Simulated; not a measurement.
# Bands of WSe₂ along high-symmetry lines, by element

Three layers of WSe₂; a = 3.290 Å in the plane. Computed with PBE and spin–orbit coupling (a plane-wave cutoff of 420 eV and 6 × 6 × 1 k-points). The size of the dots shows how much of each state lies on each element, as shares of the weight projected on atoms.

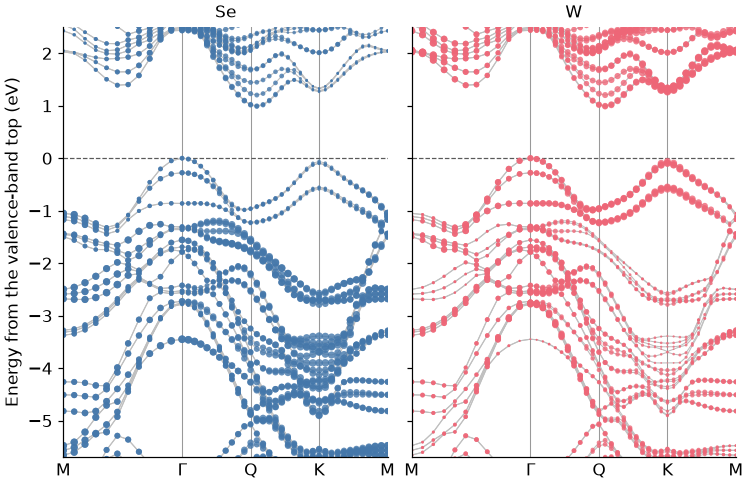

At the valence-band top, at Γ, 63 % of the weight lies on W and 37 % on Se. At the conduction-band bottom, between Q and K (about 9 % of the way from Q), 61 % of the weight lies on W and 39 % on Se. Along this path the valence-band top lies at Γ and the conduction-band bottom between Q and K (about 9 % of the way from Q). That makes an indirect gap of 0.99 eV. Vertical transitions start at 1.32 eV, at K. PBE as a rule gives too small a gap, so the measured one is probably larger.

Run time: 7.1 min on 4 threads of Intel Xeon at 2.50GHz (Skylake/Cascade Lake), shared host (SCF and bands, PBE+D3(BJ), spin-orbit, WSe2, 9 atoms, k-mesh 6×6×1, cutoff 420 eV).
